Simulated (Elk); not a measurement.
# Does SrFeO3 carry moments in Elk?

Aim: find out whether SrFeO3 carries moments when they start parallel, and what they gain.

Calculated with Elk 11.2.3 (patched build); PBE; all-electron APW+lo, Dirac cores, scalar-relativistic bands.

**What experiment says.**

“Neutron diffraction study of spin and charge ordering in SrFeO(3-delta)” (2012, arxiv:1207.0921) reports for SrFeO3, cubic perovskite, by single-crystal neutron diffraction (floating-zone crystal annealed at 5 kbar oxygen, 2 K): moment (ordered Fe4+ moment in helical phase I) 2.96 ± 0.012 μB.

Report form: the programs' logs are mostly left out.

### 1. Set-up

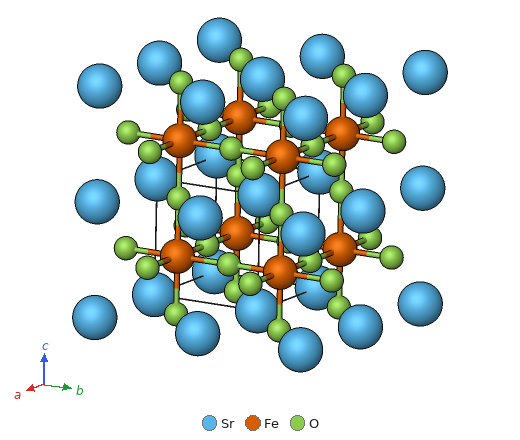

The cell as given, from a free direction (strontium blue, iron orange, oxygen green). 2×2×2 cells are drawn. Some periodic images of atoms are drawn too.

The cell comes from a database of computed structures and need not be the stable phase.

### 2. Order 1, typed as ferro +

The parallel start comes first: it fits the smallest cell, keeps the most symmetry and shows whether parallel moments form.

Moments are seeded by fields in the spheres (the last three columns under atoms), set against the wanted direction and reduced each loop.

File elk.in:

```
tasks
  0

xctype
  20

reducebf
  0.6

epsengy
  1e-05

maxscl
  100

rgkmax
  7.0

nempty
  12

swidth
  0.003

lmaxi
  3

spinpol
  .true.

sppath
  './'

avec
  7.23540945153 0.00000000000 0.00000000000
  0.00000000000 7.23540945153 0.00000000000
  0.00000000000 0.00000000000 7.23540945153

atoms
  3
  'Sr.in'
  1
  0.0000000000 0.0000000000 0.0000000000   0.000000 0.000000 0.000000
  'Fe.in'
  1
  0.5000000000 0.5000000000 0.5000000000   0.000000 0.000000 -0.600000
  'O.in'
  3
  0.0000000000 0.5000000000 0.5000000000   0.000000 0.000000 0.000000
  0.5000000000 0.0000000000 0.5000000000   0.000000 0.000000 0.000000
  0.5000000000 0.5000000000 0.0000000000   0.000000 0.000000 0.000000

ngridk
  6 6 6
```

Run with:

```console
> OMP_NUM_THREADS=2 elk
```

Run time: 3.4 min. Hardware: 2 threads of Arm Neoverse V1, shared host; peak memory 0.25 GiB; 6.6 min of CPU time.

Spin moment in the muffin-tin sphere by atom:

| atom | spin moment in the muffin-tin sphere (μB) |
| --- | --- |
| Sr1 | 0.01 |
| Fe2 | 2.77 |
| O3 | 0.14 |
| O4 | 0.14 |
| O5 | 0.14 |

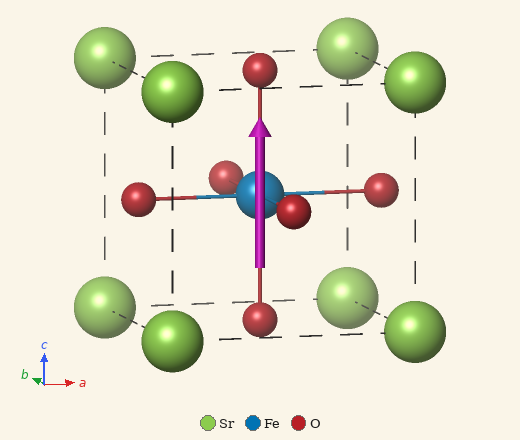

Spin moment in the muffin-tin sphere as arrows, the longest 2.77 μB. Up and down stand for the sign. Arrows give size and sign along the axis of quantisation, drawn up and down the page. Some periodic images of atoms are drawn too.

Read from the output:

* density of states at the Fermi level: 2.156 states/eV/cell
* moment between the spheres: 0.1627 μB
* magnetization: 3.366 μB
* final state: ferromagnetic

After 21 cycles the largest moment stands at 2.77 μB.

### 3. Start 2: no spin polarisation

A run without seeds gives the energy of the state without moments.

elk.in, as its differences from that of step 2:

```diff
@@ -5,5 +5,2 @@
   20
-
-reducebf
-  0.6
 
@@ -27,5 +24,2 @@
 
-spinpol
-  .true.
-
 sppath
@@ -45,3 +39,3 @@
   1
-  0.5000000000 0.5000000000 0.5000000000   0.000000 0.000000 -0.600000
+  0.5000000000 0.5000000000 0.5000000000   0.000000 0.000000 0.000000
   'O.in'
```

Run with:

```console
> OMP_NUM_THREADS=2 elk
```

Wall time 26 s (2 threads); peak memory 0.11 GiB.

This step gave:

```yaml
density_of_states_at_the_fermi_level: 8.433 states/eV/cell
final_state: non-magnetic (no spin polarisation)
```

It lies 904 meV a seeded atom over the first start.

### 4. Energies of the orders

These are free energies at a smearing of 0.0816 eV, so its entropy term is in the differences. They are divided by the number of seeded atoms, so that cells of unlike size compare.

Orders:

| start | final state | typed order kept | energy over the lowest (meV a seeded atom) | largest sphere moment (μB) | net moment (μB a primitive cell) | DOS at the Fermi level (states/eV a primitive cell) | mesh matched | CPU time (s) |
| --- | --- | --- | --- | --- | --- | --- | --- | --- |
| ferro + | ferromagnetic | yes | 0 | 2.768 | 3.366 | 2.156 | yes | 398.9 |
| no spin polarisation | non-magnetic | - | 904.3 | 0 | 0 | 8.433 | yes | 48.9 |

### 5. Spin–orbit coupling

Orbital moments arise only with spin–orbit coupling, and measured moments hold them.

The run goes on from the saved lowest state, with the moments along the z axis of the cell.

elk.in, as its differences from that of step 3:

```diff
@@ -1,3 +1,4 @@
 tasks
-  0
+  1
+  15
 
@@ -5,2 +6,5 @@
   20
+
+reducebf
+  0.6
 
@@ -24,2 +28,11 @@
 
+spinpol
+  .true.
+
+spinorb
+  .true.
+
+cmagz
+  .true.
+
 sppath
@@ -39,3 +52,3 @@
   1
-  0.5000000000 0.5000000000 0.5000000000   0.000000 0.000000 0.000000
+  0.5000000000 0.5000000000 0.5000000000   0.000000 0.000000 -0.000600
   'O.in'
```

Run with:

```console
> OMP_NUM_THREADS=2 elk
```

Elapsed: 7 min, on 2 threads; peak memory 0.27 GiB; 14 min of CPU time.

Spin moment in the muffin-tin sphere by atom:

| atom | spin moment in the muffin-tin sphere (μB) |
| --- | --- |
| Sr1 | 0.01 |
| Fe2 | 2.76 |
| O3 | 0.14 |
| O4 | 0.14 |
| O5 | 0.14 |

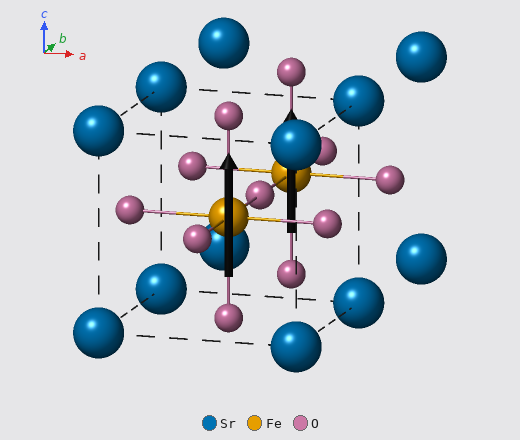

Spin moment in the muffin-tin sphere as arrows, the longest 2.76 μB. Up and down stand for the sign. Arrows give size and sign along the axis of quantisation, drawn up and down the page. 1×2×1 cells are drawn. Some periodic images of atoms are drawn too.

This step gave:

```
density of states at the Fermi level : 2.131 states/eV/cell
moment between the spheres           : 0.1624 μB
magnetization                        : 3.358 μB
final state                          : ferromagnetic
```

Orbital moment <L> in the sphere by atom:

| atom | x (μB) | y (μB) | z (μB) | size |
| --- | --- | --- | --- | --- |
| Sr1 | 0.0000 | 0.0000 | 0.0002 | 0.0002 |
| Fe2 | 0.0000 | 0.0000 | 0.0260 | 0.0260 |
| O3 | 0.0000 | 0.0000 | 0.0035 | 0.0035 |
| O4 | 0.0000 | 0.0000 | 0.0035 | 0.0035 |
| O5 | 0.0000 | 0.0000 | 0.0005 | 0.0005 |

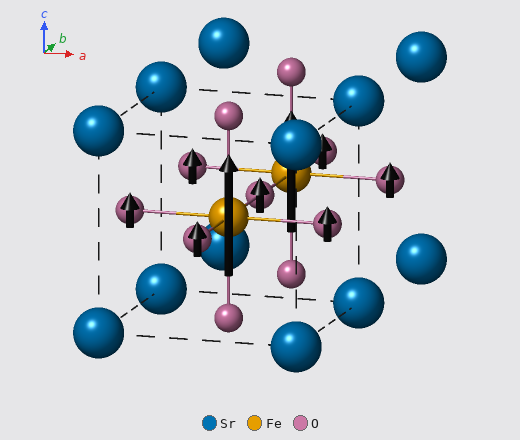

Orbital moment <L> in the sphere as arrows, the longest 0.026 μB. Each arrow also spans its atom, so small moments look longer than they are. 1×2×1 cells are drawn. Some periodic images of atoms are drawn too.

### 6. Summary of results

| Item | Value |
| --- | --- |
| lower run | with moments |
| largest site moment | 2.77 μB |
| energy gained by spin polarisation | 904 meV a seeded atom |
| with spin–orbit coupling: largest spin moment and its orbital moment | 2.76 and 0.0260 μB |

The crystal holds moments, up to 2.77 μB, and gains 904 meV a seeded atom by them. The orbital moment is almost quenched. No antiferromagnetic order was tried, so the session says nothing on how the moments order. Computed site moments are spin alone, inside the muffin-tin sphere; measured ones also hold the orbital part and what lies outside the sphere, and fluctuations can lower them. With a GGA and lmaxo under 10 this build's totals carry angular errors that reach some ten meV an atom in oxides, so smaller differences are in doubt.

Calculation against experiment:

| quantity | measured | PBE |
| --- | --- | --- |
| moment (Fe) (μB) | 2.96 | 2.77 (-6.5 %) |

Measured values from arxiv:1207.0921 (2012).

Verdict: The moment is off by -6.5 %. No cell relaxation is part of this session.

[Logs and program files are shortened in this print: banners, set-up blocks, solver, clock and traceback lines can be left out without a mark of their own.]

[Logs are printed without paths, hosts, clocks, repeated set-up lines and the standing remarks that a program may print on its own settings, such as how far it seeks lower states.]

[Hosts, paths, dates, database ids (printed as entryN), source tags and the programs' standing remarks are cut or masked in the printed files.]

[Where a cell is said to come from a database of computed structures, the database is the Materials Project.]
